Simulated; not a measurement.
# Angle-resolved view of the (100) face of bcc Na (8-atom slab), part 3 of 3

Wanted: the bands by layer, the work function or ionisation potential, and valence spectra of the (100) face of bcc Na (8-atom slab).

DFT, PBEsol, plane-wave PAW, default files, scalar-relativistic (the session's first sound run).

So far, work function, upper face (eV): step 2 (relaxation) 2.68; step 3 (bands by layer) 2.65.

**4. Before relaxation**

The unrelaxed cell shows how much of the result comes from relaxation.

Input file input.yaml:

```yaml
crystal:
  lattice:
    - [4.282, 0.0, 0.0]
    - [0.0, 4.282, 0.0]
    - [0.0, 0.0, 27.987]
  atoms:
    - { symbol: Na, position: [1.0, 1.0, 0.767749312] }
    - { symbol: Na, position: [0.5, 0.5, 0.691249509] }
    - { symbol: Na, position: [1.0, 1.0, 0.614749705] }
    - { symbol: Na, position: [0.5, 0.5, 0.538249902] }
    - { symbol: Na, position: [1.0, 1.0, 0.461750098] }
    - { symbol: Na, position: [0.5, 0.5, 0.385250295] }
    - { symbol: Na, position: [1.0, 1.0, 0.308750491] }
    - { symbol: Na, position: [0.5, 0.5, 0.232250688] }
kpoints:
  mp_grid: { grid: [10, 10, 1] }
scf:
  occupations: { method: fermi_dirac, width: 0.05 }
  n_extra_bands: 18
hamiltonian:
  xc: pbesol
  pseudopotentials: { kind: paw }
output:
  forces: true
  write_potential: true
  volumetric_format: []
  efg: { contact_densities: true }
  dos:
    projected: true
    de: 0.05
    e_range: [-30, 12]
    method: { smearing: { sigma: 0.15, scheme: gaussian } }
  eigenstates:
    kpoints:
      - [0.5, 0.5, 0.0]
      - [0.475, 0.475, 0.0]
      - [0.45, 0.45, 0.0]
      - [0.425, 0.425, 0.0]
      - [0.4, 0.4, 0.0]
      - [0.375, 0.375, 0.0]
      # [... 40 more points ...]
      - [0.5, 0.42857143, 0.0]
      - [0.5, 0.46428571, 0.0]
    e_range: [-8.0, 4.0]
    unfold:
      supercell_matrix: [[1, 0, 0], [0, 1, 0], [0, 0, 1]]
      layers:
        axis: 3
        edges: [0.089327, 0.347, 0.38525, 0.61475, 0.652999, 0.910672]
```

The run is started by

```
$ dft run input.yaml --threads 4 --pin off --max-ram 10240MiB --backend cpu --events-out ev --progress --plain --runs-dir out
```

Numbers of over 12 decimals in the logs are rounded to 6 here.

The program printed:

```text
[...]
Crystal: 8 atoms, lattice volume = 513.156 Å³
Basis set: ecut = 420 eV, 9965 PW (Γ), exchange–correlation on 60×60×384 points (8 copies of the dense FFT grid, shifted against one another)
Bands: 54, of which v1, the nominal top of the filled ones, is band 36 counted from 1 (35 counted from 0)
Symmetry: 16 space group operations
[...]
k-points: 21 of 100
[...]
SCF iter   1: F=—  HF=-11806.428006 eV  |F-HF|=—  |Δ(HF+E_count)|=         —  Δρ=2.08e-3  dr2=1.05e0  ethr=1.77e-3  ⟨swp⟩=9.4  Hψ=6263  notcnv=0  defer=103
[...]
SCF iter   7: F=-11806.370510 eV  HF=-11806.370510 eV  |F-HF|=5.48e-9  |Δ(HF+E_count)|=   3.70e-8  Δρ=1.25e-6  dr2=6.93e-9  ethr=1.39e-10  ⟨swp⟩=20.4  Hψ=8895  notcnv=0
SCF 1 converged in 7 iterations: F = -11806.370510 eV  dr2 = 6.93e-9
[...]
SCF converged after 7 iterations
Free energy (F): -11806.370510 eV
[...]
Internal energy: -11806.333331 eV  (E = F + TS)
E sigma→0 (E₀):  -11806.351920 eV
Entropy (-TS):   -0.037179 eV (-4.647 meV/atom)
Fermi energy:    -0.057637 eV
[...]
--- Forces (eV/Å), atoms counted from 1 ---
  atom   1  Na     0.00000000     0.00000000    -0.05451180
  atom   2  Na     0.00000000     0.00000000    -0.00570071
  atom   3  Na     0.00000000     0.00000000    -0.00488795
  atom   4  Na     0.00000000    -0.00000000    -0.00054210
  atom   5  Na     0.00000000     0.00000000     0.00054210
  atom   6  Na     0.00000000     0.00000000     0.00488795
  atom   7  Na     0.00000000     0.00000000     0.00570071
  atom   8  Na     0.00000000     0.00000000     0.05451180
  max |Σ_I F_I| component: 6.94e-18 eV/Å
[...]
atom   1  Na V_zz =    +0.287648   η = 0.0000   by run symmetry: allowed
            electrostatic potential = -969.036641 V   contact ρ = 5878.329819 e/Å³
  atom   2  Na V_zz =    -0.020748   η = 0.0000   by run symmetry: allowed
            electrostatic potential = -969.445746 V   contact ρ = 5878.129556 e/Å³
  atom   3  Na V_zz =    +0.043010   η = 0.0000   by run symmetry: allowed
            electrostatic potential = -969.447399 V   contact ρ = 5878.263708 e/Å³
  atom   4  Na V_zz =    -0.016077   η = 0.0000   by run symmetry: allowed
            electrostatic potential = -969.472137 V   contact ρ = 5878.228277 e/Å³
  atom   5  Na V_zz =    -0.016077   η = 0.0000   by run symmetry: allowed
            electrostatic potential = -969.472137 V   contact ρ = 5878.228277 e/Å³
  atom   6  Na V_zz =    +0.043010   η = 0.0000   by run symmetry: allowed
            electrostatic potential = -969.447399 V   contact ρ = 5878.263708 e/Å³
  atom   7  Na V_zz =    -0.020748   η = 0.0000   by run symmetry: allowed
            electrostatic potential = -969.445746 V   contact ρ = 5878.129556 e/Å³
  atom   8  Na V_zz =    +0.287648   η = 0.0000   by run symmetry: allowed
            electrostatic potential = -969.036641 V   contact ρ = 5878.329819 e/Å³
--- Band table (eV; the first three rows and the last of 21) ---
  k-point 0: bands = [... 32 lower, -3.1064, -2.8063, -2.2977, -1.6192, -0.8085, 0.0649, 0.9141, 1.8142, ... 14 higher]
  k-point 1: bands = [... 32 lower, -3.0221, -2.7224, -2.2144, -1.5367, -0.7270, 0.1450, 0.9922, 1.8894, ... 14 higher]
  k-point 2: bands = [... 32 lower, -2.7699, -2.4714, -1.9653, -1.2900, -0.4833, 0.3839, 1.2212, 1.9796, ... 14 higher]
  k-point 20: bands = [... 32 lower, 0.7685, 0.7685, 1.0388, 1.0388, 1.2085, 1.2085, 1.4982, 1.4982, ... 14 higher]
```

Wall time 13 s (4 threads of Intel Xeon 6975P-C (Granite Rapids), shared host); peak memory 1.4 GiB; 46 s of CPU time.

Numbers from this step:

```yaml
free_energy: -11806.3705 eV
energy_at_zero_smearing: -11806.3519 eV
smearing_term_ts: 0.03718 eV
fermi_energy: -0.05764 eV
share_of_occupied_states_in_no_projected_shell: 0.0058 of the occupied states in the window
dos_at_the_fermi_level: 4.492 states/eV/cell
work_function_upper_face: 2.631 eV
work_function_lower_face: 2.631 eV
```

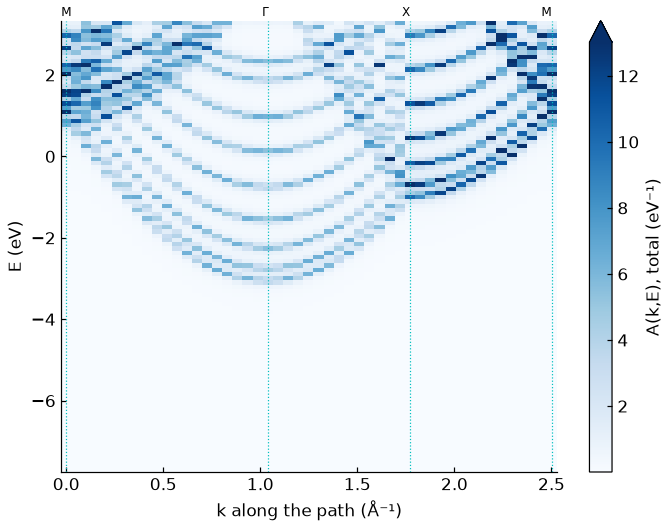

A(k,E), total over k along the path and E. Zero: Fermi level.

Peaks of A(k,E) at the labelled points: for each region the eleven nearest the zero at most, each over 6 % of that point's highest, and the highest may be left out; weight and spread sum the levels within three half widths or 0.3 eV, so near peaks share levels. Peaks of the spectral function, the first 40 of 72 rows:

| point | weight on | E (eV) | A (1/eV) | weight near the peak | rms spread of levels (eV) |
| --- | --- | --- | --- | --- | --- |
| M | total | 0.82 | 13.28 | 4 | 0.135 |
| M | total | 1.1 | 14.53 | 6 | 0.181 |
| M | total | 1.26 | 14.61 | 6 | 0.19 |
| M | total | 1.56 | 26.11 | 6 | 0.139 |
| M | total | 2.04 | 14.3 | 4 | 0.08 |
| M | total | 2.2 | 14.31 | 4 | 0.08 |
| M | total | 2.64 | 13.33 | 2 | 0 |
| M | total | 3 | 13.15 | 2 | 0 |
| M | top | 0.82 | 1.777 | 0.866 | 0.123 |
| M | top | 1.1 | 4.206 | 1.133 | 0.15 |
| M | top | 1.26 | 2.274 | 1.469 | 0.209 |
| M | top | 1.56 | 7.95 | 1.497 | 0.113 |
| M | top | 2.04 | 3.876 | 1.06 | 0.08 |
| M | top | 2.2 | 3.729 | 1.06 | 0.08 |
| M | top | 2.64 | 4.172 | 0.63 | 0 |
| M | top | 3 | 3.694 | 0.559 | 0 |
| M | middle | 0.82 | 7.726 | 1.58 | 0.116 |
| M | middle | 1.1 | 3.414 | 2.76 | 0.205 |
| M | middle | 1.26 | 7.942 | 1.978 | 0.15 |
| M | middle | 1.56 | 7.278 | 2.273 | 0.147 |
| M | middle | 2.04 | 5.89 | 1.616 | 0.08 |
| M | middle | 2.2 | 5.568 | 1.616 | 0.08 |
| M | middle | 2.64 | 3.835 | 0.573 | 0 |
| M | middle | 3 | 3.317 | 0.502 | 0 |
| Γ | total | -3.04 | 6.397 | 2 | 0.15 |
| Γ | total | -2.74 | 6.425 | 1 | 0 |
| Γ | total | -2.24 | 6.5 | 1 | 0 |
| Γ | total | -1.56 | 6.448 | 1 | 0 |
| Γ | total | -0.76 | 6.232 | 1 | 0 |
| Γ | total | 0.12 | 6.416 | 1 | 0 |
| Γ | total | 0.98 | 6.264 | 1 | 0 |
| Γ | total | 1.88 | 6.325 | 1 | 0 |
| Γ | total | 2.32 | 6.484 | 1 | 0 |
| Γ | top | -3.04 | 0.848 | 0.435 | 0.136 |
| Γ | top | -2.74 | 1.956 | 0.309 | 0 |
| Γ | top | -2.24 | 2.094 | 0.323 | 0 |
| Γ | top | -1.56 | 1.699 | 0.263 | 0 |
| Γ | top | -0.76 | 1.808 | 0.29 | 0 |
| Γ | top | 0.12 | 2.189 | 0.342 | 0 |
| Γ | top | 0.98 | 1.99 | 0.318 | 0 |

The planar mean, electrostatic potential oscillates, so the rows of the table below give means over windows of 2.19 Å about each position, cut where the curve ends. Its maxima inside the range that stand out by 2 % of the span (Å: eV): 7.6: 0.974, 9.8: 0.932, 11.8: 0.961, 14.0: 0.993, 16.2: 0.961, 18.2: 0.932, 20.4: 0.974. Its minima: 6.6: -3.39, 8.6: -3.25, 10.8: -3.28, 13.0: -3.23, 15.0: -3.23, 17.2: -3.28, 19.4: -3.25, 21.4: -3.39.

From the Fermi level. Planar mean, electrostatic potential against z; means over each step:

| z (Å) | planar mean, electrostatic potential (eV) |
| --- | --- |
| 1.09 | 2.63 |
| 3.29 | 2.58 |
| 5.48 | 0.521 |
| 7.67 | -0.814 |
| 9.86 | -0.798 |
| 12.05 | -0.775 |
| 14.24 | -0.753 |
| 16.43 | -0.762 |
| 18.62 | -0.771 |
| 20.81 | -0.812 |
| 23.00 | 1.66 |
| 25.19 | 2.61 |
| 27.38 | 2.63 |

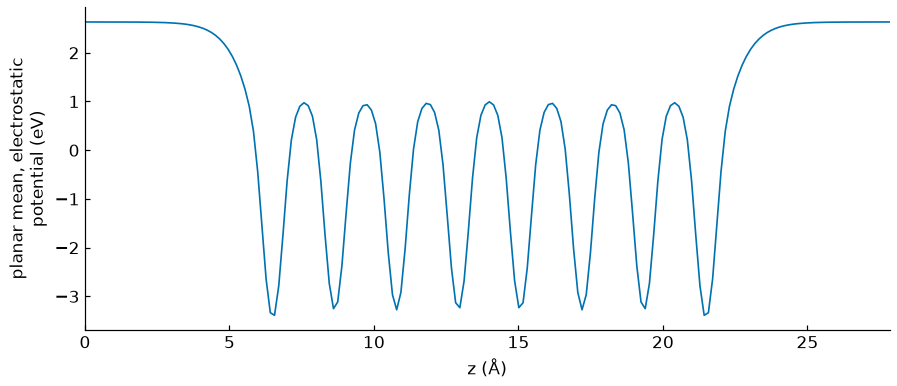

Planar mean, electrostatic potential, plotted against z.

Levels are drawn here with a half width of 0.05 eV, so heights of A(k,E) don't compare between steps with other widths.

The two runs compared:

| quantity | this run | base run | difference |
| --- | --- | --- | --- |
| work function, upper face (eV) | 2.6313 | 2.6467 | -0.0154 |
| work function, lower face (eV) | 2.6313 | 2.6467 | -0.0154 |
| DOS at the Fermi level (states/eV/cell) | 4.4924 | 4.3324 | 0.160 |

**5. Other settings**

This step: DFT, PBEsol, plane-wave PAW, default files, with spin-orbit coupling; changed: hamiltonian.pseudopotentials = {"kind": "paw_fr"}, magnetization = {"noncollinear": true, "spin_orbit": true}.

Some settings are changed to see whether the read-outs move.

Input file input.yaml:

```yaml
crystal:
  lattice:
    - [4.282, 0.0, 0.0]
    - [0.0, 4.282, 0.0]
    - [0.0, 0.0, 27.987]
  atoms:
    - { symbol: Na, position: [1.0, 1.0, 0.7579421914] }
    - { symbol: Na, position: [0.5, 0.5, 0.6852193192] }
    - { symbol: Na, position: [1.0, 1.0, 0.6120896115] }
    - { symbol: Na, position: [0.5, 0.5, 0.538249902] }
    - { symbol: Na, position: [1.0, 1.0, 0.461750098] }
    - { symbol: Na, position: [0.5, 0.5, 0.3879103885] }
    - { symbol: Na, position: [1.0, 1.0, 0.3147806808] }
    - { symbol: Na, position: [0.5, 0.5, 0.2420578086] }
kpoints:
  mp_grid: { grid: [10, 10, 1] }
scf:
  occupations: { method: fermi_dirac, width: 0.05 }
  n_extra_bands: 18
hamiltonian:
  xc: pbesol
  pseudopotentials: { kind: paw_fr }
output:
  forces: true
  write_potential: true
  volumetric_format: []
  dos:
    projected: true
    de: 0.05
    e_range: [-30, 12]
    method: { smearing: { sigma: 0.15, scheme: gaussian } }
magnetization:
  noncollinear: true
  spin_orbit: true
```

The program printed:

```text
[...]
non-collinear run that drives no moment, with spin-orbit: no starting moment large enough to seed its density (crystal.atoms[].spin), no starting occupations that ask for one, no magnetisation constraint and no magnetic field, so the semilocal B_xc is pinned to zero
Crystal: 8 atoms, lattice volume = 513.156 Å³
Basis set: ecut = 420 eV, 9965 PW (Γ), exchange–correlation on 60×60×384 points (8 copies of the dense FFT grid, shifted against one another)
Bands: 90, of which v1, the nominal top of the filled ones, is band 72 counted from 1 (71 counted from 0)
Symmetry: 16 space group operations + 16 with time reversal
[...]
k-points: 21 of 100
Projection manifold: j_resolved (fully-relativistic pseudo-atomic orbitals)
[...]
SCF iter   1: F=—  HF=-11806.894317 eV  |F-HF|=—  |Δ(HF+E_count)|=         —  Δρ=5.17e-3  dr2=3.00e0  dr2_m=0.00e0 (ungated)  ethr=3.10e-3  |M|=0.00e0 ∫|m|=0.00e0 μB  |m|>n=0.0e0 m-floor=0.0e0 τ_xc=0.0e0  β_m=1.00  ⟨swp⟩=12.2  Hψ=5697  notcnv=0  defer=46
[...]
spin=Noncollinear: LDOS preconditioning applied to the charge; magnetization (m_x, m_y, m_z) channels mix plain (no charge-response kernel on spin).
SCF iter   2: F=—  HF=-11806.573242 eV  |F-HF|=—  |Δ(HF+E_count)|=   3.21e-1  Δρ=3.17e-3  dr2=7.49e-2  dr2_m=0.00e0 (ungated)  ethr=3.10e-3  |M|=0.00e0 ∫|m|=0.00e0 μB  |m|>n=0.0e0 m-floor=0.0e0 τ_xc=0.0e0  β_m=0.94  ⟨swp⟩=3.0  Hψ=1287  notcnv=0  defer=114
[...]
SCF iter   8: F=-11806.566997 eV  HF=-11806.566997 eV  |F-HF|=1.88e-8  |Δ(HF+E_count)|=   4.86e-8  Δρ=1.61e-6  dr2=1.69e-8  dr2_m=0.00e0 (ungated)  ethr=1.39e-10  |M|=0.00e0 ∫|m|=0.00e0 μB  |m|>n=0.0e0 m-floor=0.0e0 τ_xc=0.0e0  ⟨swp⟩=22.3  Hψ=6819  notcnv=0
SCF 1 converged in 8 iterations: F = -11806.566997 eV  dr2 = 1.69e-8
[...]
SCF converged after 8 iterations
Magnetization: |M| = 0.0000 μB,  M = (+0.0000, +0.0000, +0.0000) μB
Absolute magnetization: 0.0000 μB (∫|m|)
  site 0: m = (+0.0000, +0.0000, +0.0000) μB, |m| = 0.0000 μB  (R = 1.50 Å)
  site 1: m = (+0.0000, +0.0000, +0.0000) μB, |m| = 0.0000 μB  (R = 1.50 Å)
  site 2: m = (+0.0000, +0.0000, +0.0000) μB, |m| = 0.0000 μB  (R = 1.51 Å)
  site 3: m = (+0.0000, +0.0000, +0.0000) μB, |m| = 0.0000 μB  (R = 1.51 Å)
  site 4: m = (+0.0000, +0.0000, +0.0000) μB, |m| = 0.0000 μB  (R = 1.51 Å)
  site 5: m = (+0.0000, +0.0000, +0.0000) μB, |m| = 0.0000 μB  (R = 1.51 Å)
  site 6: m = (+0.0000, +0.0000, +0.0000) μB, |m| = 0.0000 μB  (R = 1.50 Å)
  site 7: m = (+0.0000, +0.0000, +0.0000) μB, |m| = 0.0000 μB  (R = 1.50 Å)
Free energy (F): -11806.566997 eV
[...]
Internal energy: -11806.532777 eV  (E = F + TS)
E sigma→0 (E₀):  -11806.549887 eV
Entropy (-TS):   -0.034220 eV (-4.277 meV/atom)
Fermi energy:    -0.067977 eV
[...]
--- Forces (eV/Å), atoms counted from 1 ---
  atom   1  Na     0.00000000     0.00000000    -0.01522867
  atom   2  Na     0.00000000     0.00000000    -0.00973474
  atom   3  Na     0.00000000     0.00000000    -0.01164359
  atom   4  Na     0.00000000     0.00000000    -0.02302214
  atom   5  Na     0.00000000     0.00000000     0.02302214
  atom   6  Na     0.00000000     0.00000000     0.01164359
  atom   7  Na     0.00000000     0.00000000     0.00973474
  atom   8  Na     0.00000000     0.00000000     0.01522867
  max |Σ_I F_I| component: 5.20e-18 eV/Å
--- Band table (eV; the first three rows and the last of 21) ---
  k-point 0: bands = [... 68 lower, -2.3115, -2.3115, -1.5964, -1.5964, -0.7408, -0.7408, 0.1593, 0.1593, ... 14 higher]
  k-point 1: bands = [... 68 lower, -2.2283, -2.2283, -1.5140, -1.5140, -0.6595, -0.6595, 0.2390, 0.2390, ... 14 higher]
  k-point 2: bands = [... 68 lower, -1.9793, -1.9793, -1.2676, -1.2676, -0.4165, -0.4165, 0.4767, 0.4767, ... 14 higher]
  k-point 20: bands = [... 68 lower, 0.9637, 0.9637, 0.9637, 0.9637, 1.1462, 1.1462, 1.1462, 1.1462, ... 14 higher]
```

Wall time 27 s (4 threads); peak memory 2.8 GiB.

This step gave:

| Property | Result |
| --- | --- |
| free energy | -11806.5670 eV |
| energy at zero smearing | -11806.5499 eV |
| smearing term TS | 0.03422 eV |
| Fermi energy | -0.06798 eV |
| share of occupied states in no projected shell | 0.0057 of the occupied states in the window |
| DOS at the Fermi level | 4.332 states/eV/cell |
| work function, upper face | 2.647 eV |
| work function, lower face | 2.647 eV |

The DOS has structure finer than the step of the table below, so its rows give means over 2 eV, whole bins alone (the curve runs from -27.3 to 1.88 eV). Peaks (eV: height): total -24.8: 99.4; Na 3s -1.4: 3.24, -0.7: 4.03, -0.1: 4.09, 0.5: 3.68; Na 3p* 1.7: 3.38; Na 2p -24.8: 99.3.

* holds the states left over by the projection beside any projected weight of its own. Table of DOS by E, zero at the Fermi level; means over each step; values in states/eV/cell:

| E (eV) | total | Na 3s | Na 3p* | Na 2p |
| --- | --- | --- | --- | --- |
| -26 | 7.88 | 0.00288 | 0 | 7.88 |
| -24 | 16.1 | 0.00752 | 0 | 16.1 |
| -22 | 0 | 0 | 0 | 0 |
| -20 | 0 | 0 | 0 | 0 |
| -18 | 0 | 0 | 0 | 0 |
| -16 | 0 | 0 | 0 | 0 |
| -14 | 0 | 0 | 0 | 0 |
| -12 | 0 | 0 | 0 | 0 |
| -10 | 0 | 0 | 0 | 0 |
| -8 | 0 | 0 | 0 | 0 |
| -6 | 0 | 0 | 0 | 0 |
| -4 | 0.0453 | 0.0452 | 8.9e-5 | 0 |
| -2 | 2.10 | 2.06 | 0.0312 | 0 |
| 0 | 4.16 | 3.30 | 0.859 | 0 |

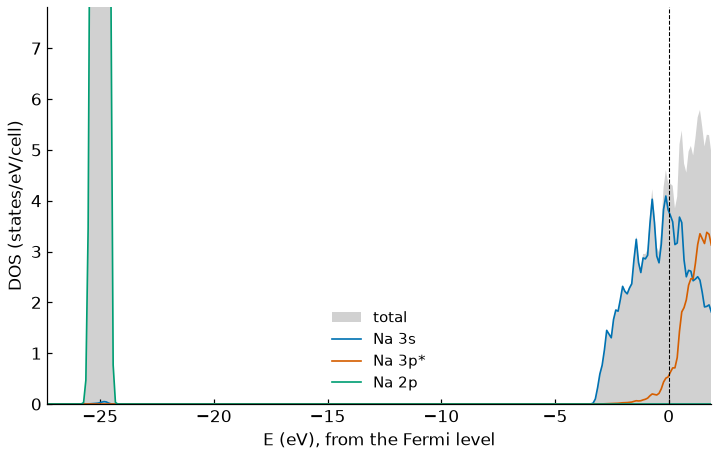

DOS against E. The peaks of deep states run off the scale.

Simulated valence spectra by photon energy, shown to 13 eV, since a deeper line would dwarf them at some energies; the 100 % can be that line's tail at the edge; this run's widths, added to any smearing of the DOS itself: Gaussian 0.3 eV, Lorentzian 0.1 eV plus 0.05 an eV of depth. Intensity against binding energy, zero at the Fermi level; values in % of the maximum within 13 eV:

| binding energy (eV) | 21.2 eV | 60 eV | 1486.7 eV | 5414.7 eV | 5950 eV |
| --- | --- | --- | --- | --- | --- |
| -1 | 1.57 | 13.1 | 2.96 | 1.87 | 1.84 |
| 0 | 59.9 | 65.9 | 59.7 | 59.1 | 59.1 |
| 1 | 88.0 | 88.1 | 88.9 | 88.8 | 88.8 |
| 2 | 60.7 | 64.6 | 62.5 | 62.1 | 62.1 |
| 3 | 19.1 | 30.8 | 21.5 | 20.3 | 20.3 |
| 4 | 1.40 | 19.1 | 3.59 | 1.91 | 1.86 |
| 5 | 0.566 | 20.2 | 2.97 | 1.09 | 1.04 |
| 6 | 0.318 | 22.2 | 2.98 | 0.894 | 0.834 |
| 7 | 0.206 | 24.6 | 3.17 | 0.845 | 0.779 |
| 8 | 0.145 | 27.5 | 3.47 | 0.860 | 0.786 |
| 9 | 0.108 | 31.0 | 3.87 | 0.915 | 0.831 |
| 10 | 0.0833 | 35.2 | 4.36 | 1.00 | 0.906 |
| 11 | 0.0664 | 40.4 | 4.98 | 1.12 | 1.01 |
| 12 | - | 46.9 | 5.76 | 1.28 | 1.15 |

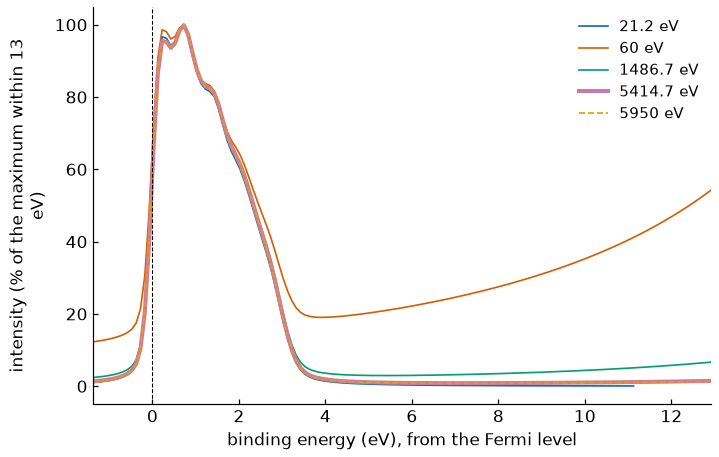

Intensity, plotted against binding energy.

Spectra as before, but with a recipe of its own (widths, and in some runs the light), which changes peak heights and what is resolved: Gaussian 0.3 eV, Lorentzian 0.1 eV plus 0.05 times the binding energy, linear light, analyser at 0°, emission 0° from the normal, Fermi edge at 77 K; some photon energies differ too.

Side by side:

| quantity | this run | base run | difference |
| --- | --- | --- | --- |
| work function, upper face (eV) | 2.6465 | 2.6467 | -2.0e-4 |
| work function, lower face (eV) | 2.6465 | 2.6467 | -2.0e-4 |

The work function move by 0.00 eV at most against the base run, so this change doesn't matter for them.

**6. Summary of results**

```json
{
 "work function": "2.65 eV"
}
```

**Reading.** The Fermi level of the (100) face of bcc Na (8-atom slab) lies 2.65 eV below the vacuum. No level with weight over 0.3 between −3.0 and 3.0 eV at the labelled points has over 36 % of its weight in the top region and under 6 % in the middle, the test used here for a surface state; levels near these limits can still be surface states of a thicker slab. At 21.2 eV the valence spectrum has its highest listed peaks within 10.8 eV at 0.2 eV (Na 3s) and 0.7 eV (Na 3s). At 1486.7 eV the valence spectrum has its highest listed peaks within 13 eV at 0.2 eV (Na 3s) and 0.7 eV (Na 3s), and the deeper Na 2p line at 24.9 eV is higher still (without the spin–orbit splitting that a measurement shows). The shell named is the one with most of the intensity, cross sections included, not always the one with most states there. In the main run, from 1486.7 eV towards hard X-rays the Na 3s share grows by 17 points, as its cross section falls more slowly with photon energy than those of the shells it gains on. With the starting positions, the work function stays within 0.02 eV. Small or evenly spaced maxima in the DOS and spectra can be ripples of the k-mesh or the slab's few quantum-well levels.

[Logs are printed without paths, hosts, clocks, repeated set-up lines and the standing remarks that a program may print on its own settings, such as how far it seeks lower states.]

[Hosts, paths, dates, database ids (printed as entryN), source tags and the programs' standing remarks are cut or masked in the printed files.]

[Maps of the electrostatic potential energy from the program leave out the sawtooth potential of an applied field or a dipole correction, so their vacuum need not be flat; work functions include it.]
